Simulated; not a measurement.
**BH2 (doublet): inputs that go wrong at angle H2–B1–H3 = 86.0°**

3 inputs are run for BH2 (doublet) as typed; the log has to tell whether the result can be used and what must change.

Method: the settings change from run to run; program: unnamed code, Gaussian basis.

13 further runs of the same task are left out: 1 for a mislabelled method, 8 that didn't finish, 4 set aside as unsound or not needed.

### Step 1. The system

The geometry derives from a PBE0/def2-TZVP stationary point (not a proven minimum). One angle is set to the value named; bond lengths are kept.

3 atoms, charge 0, spin multiplicity 2.

Atoms are counted from 1 here; the program's logs count them from 0.

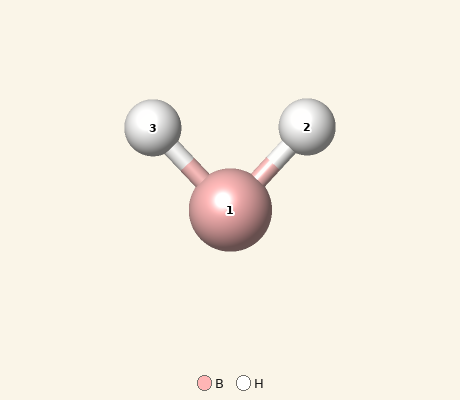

The geometry (boron pink, hydrogen white); atoms are numbered from 1 in the order of the file.

### Step 2. Attempt 1

Contents of in.yaml:

```yaml
crystal:
  periodic: [false, false, false]
  atoms:
    - {symbol: B, position_ang: [0.000000, -0.136923, 0.000000]}
    - {symbol: H, position_ang: [0.000000, 0.734309, -0.812438]}
    - {symbol: H, position_ang: [0.000000, 0.734309, 0.812438]}
basis:
  gaussian: {orbitals: 6-31G, point_charges: [{charge: -0.50, position_ang: [3.046, -0.541, 0.789]}]}
magnetization: {spin_polarized: false, initial_magnetization: 1}
hamiltonian: {pseudopotentials: {relativity: none}}
correlation: {method: fic_mrcisd_q_relaxed, electrons: all, active_space: {window: {electrons: 3, orbitals: 2}, states: [{multiplicity: 2, weights: [1, 1, 0.5]}], root: 2}}
```

Launch:

```sh
$ dft run in.yaml --threads 1 --pin off --events-out ev --progress --plain --max-ram 2393MiB
```

Output:

```text
Functional definition: HF
  name "HF"
  cite "Fock, Z. Phys. 61, 126 (1930) doi:10.1007/BF01340294"
  parent pbe
  exchange = exact_x
  correlation = 0
288 factors; integrals over basis functions are off by at most 5.9e-8 eV
mean field evaluation 1: about -698.8085 eV, gradient 8.4e0 eV
mean field evaluation 2: about -698.8059 eV, gradient 8.4e0 eV
mean field evaluation 4: about -699.5614 eV, gradient 4.0e-1 eV
mean field evaluation 8: about -699.5627 eV, gradient 2.1e-4 eV
mean field -699.56271489 eV, -25.7084555917 hartree, gradient 3.1e-6 eV, S^2 0.750000; 0 other end points of the search recorded, 0 dependent functions left out
reference -699.56271489 eV, -25.7084555917 hartree; 4, 3 occupied and 9, 10 virtual orbitals, 288 factors
Error: 3 states are sought, and the space of determinants holds 2 states of this symmetry and spin
```

Wall time 0.09 s (1 thread of Arm Neoverse V1, shared host).

**Diagnosis.** The run stopped with an error. It says: «3 states are sought, and the space of determinants holds 2 states of this symmetry and spin». Cure: ask for fewer states or enlarge the space.

### Step 3. Attempt 2

Contents of in.yaml:

```yaml
crystal:
  periodic: [false, false, false]
  atoms:
    - {symbol: B, position_ang: [0.000000, -0.136923, 0.000000]}
    - {symbol: H, position_ang: [0.000000, 0.734309, -0.812438]}
    - {symbol: H, position_ang: [0.000000, 0.734309, 0.812438]}
basis:
  gaussian: {orbitals: def2-mTZVP}
magnetization: {spin_polarized: false, initial_magnetization: 1}
correlation: {active_space: {window: {electrons: 3, orbitals: 3}, states: [{multiplicity: 2, irrep: Sigma, weights: [1]}]}}
accuracy: high
scf: {lower_state_search: light}
```

The command is unchanged.

Output:

```text
Functional definition: HF
  name "HF"
  cite "Fock, Z. Phys. 61, 126 (1930) doi:10.1007/BF01340294"
  parent pbe
  exchange = exact_x
  correlation = 0
the irreps are read with x along [1.000, -0.000, 0.000], y along [0.000, 0.000, -1.000] and z along [0.000, 1.000, 0.000] of the geometry given
462 factors; integrals over basis functions are off by at most 4.3e-9 eV
mean field evaluation 1: about -699.0963 eV, gradient 8.7e0 eV
mean field evaluation 2: about -699.0959 eV, gradient 8.7e0 eV
mean field evaluation 4: about -699.8916 eV, gradient 3.9e-1 eV
mean field evaluation 8: about -699.8927 eV, gradient 1.1e-4 eV
mean field -699.89273466 eV, -25.7205835943 hartree, gradient 1.6e-8 eV, S^2 0.750000; 0 other end points of the search recorded, 0 dependent functions left out
reference -699.89273466 eV, -25.7205835943 hartree; 4, 3 occupied and 21, 22 virtual orbitals, 462 factors
Error: the irrep Sigma is not accepted for these orbitals, which take A1, B1, B2, A2, or 1 to 4
```

Wall time 0.15 s (1 thread of Arm Neoverse V1, shared host).

Diagnosis: The run stopped with an error. The symmetry label isn't in the molecule's group. Cure: name an irrep that the log lists.

### Step 4. Attempt 3

Contents of in.yaml:

```yaml
crystal:
  periodic: [false, false, false]
  atoms:
    - {symbol: B, position_ang: [0.000000, -0.136923, 0.000000]}
    - {symbol: H, position_ang: [0.000000, 0.734309, -0.812438]}
    - {symbol: H, position_ang: [0.000000, 0.734309, 0.812438]}
basis:
  gaussian: {orbitals: def2-SVP}
magnetization: {spin_polarized: false, initial_magnetization: 1}
hamiltonian: {xc: {name: B3LYP}}
correlation: {method: sc_nevpt2, electrons: outside_noble_gas}
```

Same command.

Output:

```text
Error: this correlation method needs an active space: name one as the reference
```

It took 0.03 s on 1 thread of Arm Neoverse V1, shared host.

What is wrong: The run was refused. This method needs an active space and has none. Fix: add an active_space block.

### Step 5. How the runs ended

| attempt | level | ended | cause | time |
| --- | --- | --- | --- | --- |
| 1 | MRCISD+Q(relaxed)(3,2)/6-31G | stopped by an error | 3 states are sought, and the space of determinants holds 2 states of this symmetry and spin | 0.09 s |
| 2 | CASSCF(3,3)/def2-mTZVP | stopped by an error | the symmetry label isn't in the molecule's group | 0.15 s |
| 3 | 'sc_nevpt2'/def2-SVP | refused | this method needs an active space and has none | 0.03 s |

2 stopped by an error, 1 refused.
